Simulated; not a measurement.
Geometry relaxation, with input and output: HBr

The run: geometry relaxation of HBr. Method and program: RKS PBE0-D4/def2-TZVP.

Figures and captions count atoms from 1; the log counts them from 0 in places.

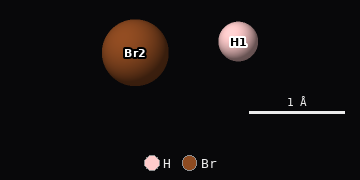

The starting structure (ball-and-stick view, seen at an oblique angle; atoms are numbered from 1 in the order of the input).

## Input
```yaml
crystal:
  periodic: [false, false, false]
  atoms:
    - {symbol: H, position_ang: [0.266093, -0.576880, -0.733704]}
    - {symbol: Br, position_ang: [0.773768, -1.677957, -2.092425]}
basis:
  gaussian: {orbitals: def2-TZVP}
hamiltonian: {xc: pbe0, dispersion: d4}
relax: {f_tol: 0.005, max_steps: 200}
```

Hardware: 4 threads of AMD EPYC, 31 GiB of memory available, shared host.

Launch command:
```bash
dft run in.yaml --threads 4 --pin off --events-out ev --progress --plain --max-ram 9574MiB
```

## What the program printed
```
Functional definition: PBE0
  name "PBE0"
  cite "Adamo & Barone, J. Chem. Phys. 110, 6158 (1999) doi:10.1063/1.478522"
  cite "Perdew, Burke & Ernzerhof, Phys. Rev. Lett. 77, 3865 (1996) doi:10.1103/PhysRevLett.77.3865"
  parent pbe
  parameter a = 0.25
  parameter kappa = 0.804
  parameter beta = 0.06672455060314922
  exchange = (1 - a)*pbe_x(kappa = kappa, mu = beta*pi^2/3) + a*exact_x
  correlation = pbe_c(beta = beta)
457 factors; their error is unknown
mean field evaluation 1: about -70052.6998 eV, gradient 8.7e0 eV
mean field evaluation 2: about -70052.5908 eV, gradient 1.1e1 eV
mean field evaluation 4: about -70052.9901 eV, gradient 9.5e-2 eV
mean field evaluation 8: about -70053.4311 eV, gradient 4.5e-2 eV
mean field -70053.43113875 eV, -2574.4161104278 hartree, gradient 2.6e-5 eV, S^2 0.000000; 0 other end points of the search recorded, 0 dependent functions left out
the calculation of the forces begins
reference -70053.43115620 eV, -2574.4161110694 hartree; 18, 18 occupied and 36, 36 virtual orbitals, 457 factors
relax step   1: F+E_penalty+E_count = -70053.43697417 eV  Δ(F+E_penalty+E_count) = +0.000e0 eV  max|allowed force component| = 3.090e0 eV/Å  Δτ_max = 0.0000 Å  (24 SCF iters, accepted)
these checks for a lower state are left out or cut short: starts, cluster_reference, orbital_swaps, neighbouring_geometries, increment
457 factors; their error is unknown
mean field evaluation 16: about -70054.1303 eV, gradient 2.7e-1 eV
mean field -70054.57136708 eV, -2574.4580130462 hartree, gradient 9.4e-6 eV, S^2 0.000000; 0 other end points of the search recorded, 0 dependent functions left out
the calculation of the forces begins
reference -70054.57138437 eV, -2574.4580136815 hartree; 18, 18 occupied and 36, 36 virtual orbitals, 457 factors
relax step   2: F+E_penalty+E_count = -70054.57688988 eV  Δ(F+E_penalty+E_count) = -1.140e0 eV  max|allowed force component| = 1.988e-1 eV/Å  Δτ_max = 0.1950 Å  (33 SCF iters, accepted)
these checks for a lower state are left out or cut short: starts, cluster_reference, orbital_swaps, neighbouring_geometries, increment
457 factors; their error is unknown
mean field -70054.57248434 eV, -2574.4580541046 hartree, gradient 9.0e-6 eV, S^2 0.000000; 0 other end points of the search recorded, 0 dependent functions left out
the calculation of the forces begins
reference -70054.57250161 eV, -2574.4580547393 hartree; 18, 18 occupied and 36, 36 virtual orbitals, 457 factors
relax step   3: F+E_penalty+E_count = -70054.57800207 eV  Δ(F+E_penalty+E_count) = -1.112e-3 eV  max|allowed force component| = 9.393e-2 eV/Å  Δτ_max = 0.0076 Å  (28 SCF iters, accepted)
these checks for a lower state are left out or cut short: starts, cluster_reference, orbital_swaps, neighbouring_geometries, increment
457 factors; their error is unknown
mean field evaluation 32: about -70054.1320 eV, gradient 4.7e-1 eV
mean field -70054.57278216 eV, -2574.4580650495 hartree, gradient 9.1e-6 eV, S^2 0.000000; 0 other end points of the search recorded, 0 dependent functions left out
the calculation of the forces begins
reference -70054.57279944 eV, -2574.4580656843 hartree; 18, 18 occupied and 36, 36 virtual orbitals, 457 factors
relax step   4: F+E_penalty+E_count = -70054.57830148 eV  Δ(F+E_penalty+E_count) = -2.994e-4 eV  max|allowed force component| = 7.450e-5 eV/Å  Δτ_max = 0.0024 Å  (29 SCF iters, accepted)
```

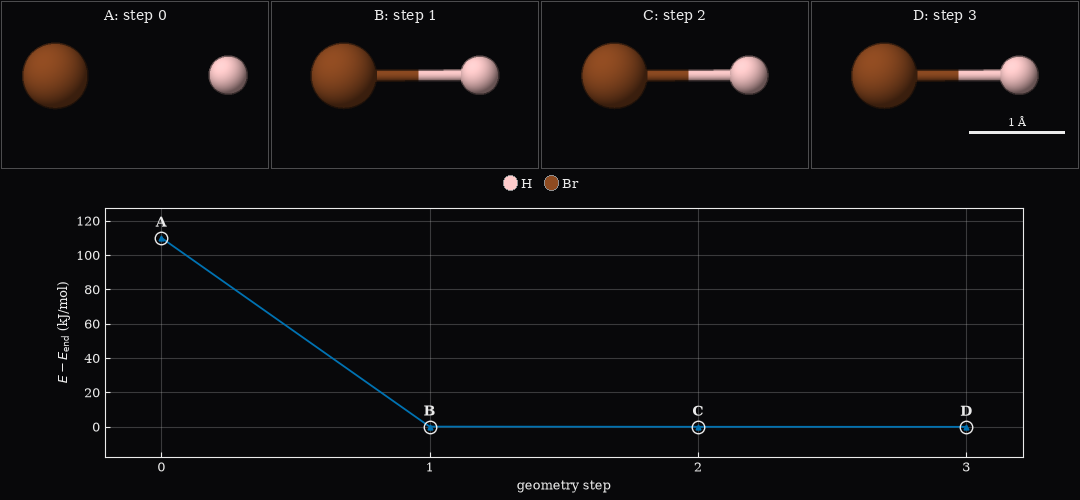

Frames of the relaxation (ball-and-stick view, seen on its broad side) above the curves, on which the letters mark them (the first geometry is step 0 here and step 1 in the log).

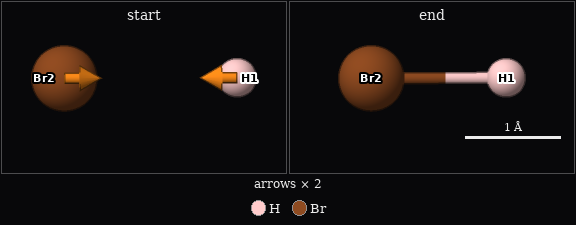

Before (left) and after (right) the relaxation, at one scale (ball-and-stick view, seen on its broad side). The orange arrows give the displacements, magnified 2 times. The energy falls by 110.1 kJ/mol in 3 geometry steps. Largest force component: 3.1 eV/Å at the start, under 0.0001 eV/Å at the end. The largest moves after the best rigid fit, 0.20 Å, are those of H1 and Br2. Largest moves by element: Br 0.20 Å, H 0.20 Å. Among the contacts that change: H1–Br2 1.821 → 1.421 Å. (Atoms are counted from 1 in the order of the input.)

```
457 factors; their error is unknown
mean field -70054.57278216 eV, -2574.4580650495 hartree, gradient 9.1e-6 eV, S^2 0.000000; 1 other end points of the search recorded, 0 dependent functions left out
the calculation of the forces begins
reference -70054.57279944 eV, -2574.4580656843 hartree; 18, 18 occupied and 36, 36 virtual orbitals, 457 factors
Total energy: -70054.57831875 eV, -2574.4582685156 hartree
Atom 0 at     0.321920    -0.697961    -0.883117 Å, force    -0.000028     0.000060     0.000075 eV/Å
Atom 1 at     0.717941    -1.556876    -1.943012 Å, force     0.000028    -0.000060    -0.000075 eV/Å
Dipole moment:    -0.055293     0.119923     0.147984 e Å
```

## Trajectory as extended XYZ (Å, eV, eV/Å), 4 frames, from step=1 to step=4
```
2
Properties=species:S:1:pos:R:3:forces:R:3 step=1 energy=-70053.43697
H     0.2661   -0.5769   -0.7337    1.1544  -2.5038  -3.0897
Br    0.7738   -1.6780   -2.0924   -1.1544   2.5038   3.0897
2
Properties=species:S:1:pos:R:3:forces:R:3 step=2 energy=-70054.57689
H     0.3205   -0.6948   -0.8792    0.0743  -0.1611  -0.1988
Br    0.7194   -1.5601   -1.9469   -0.0743   0.1611   0.1988
2
Properties=species:S:1:pos:R:3:forces:R:3 step=3 energy=-70054.57800
H     0.3226   -0.6994   -0.8849   -0.0351   0.0761   0.0939
Br    0.7173   -1.5554   -1.9412    0.0351  -0.0761  -0.0939
2
Properties=species:S:1:pos:R:3:forces:R:3 step=4 energy=-70054.57830
H     0.3219   -0.6980   -0.8831    0.0000   0.0001   0.0001
Br    0.7179   -1.5569   -1.9430    0.0000  -0.0001  -0.0001
```

## Summary

```json
{"quantity": "outcome", "value": "converged"}
{"quantity": "total energy", "value": "−70054.5783 eV"}
{"quantity": "mean-field energy", "value": "−70054.5728 eV"}
{"quantity": "dispersion energy", "value": "−0.0055 eV"}
{"quantity": "SCF solution under orbital rotations", "value": "stable"}
{"quantity": "largest force (length of the vector) at the end", "value": "under 0.001 eV/Å"}
{"quantity": "dipole moment", "value": "0.95 D"}
{"quantity": "peak memory", "value": "0.38 GiB"}
```

The PBE0-D4/def2-TZVP relaxation behind this (2 atoms in its input) took 0.5 s of wall time on 4 threads of AMD EPYC 9R45. The machine was shared, so the time is rough. The program was a development build.
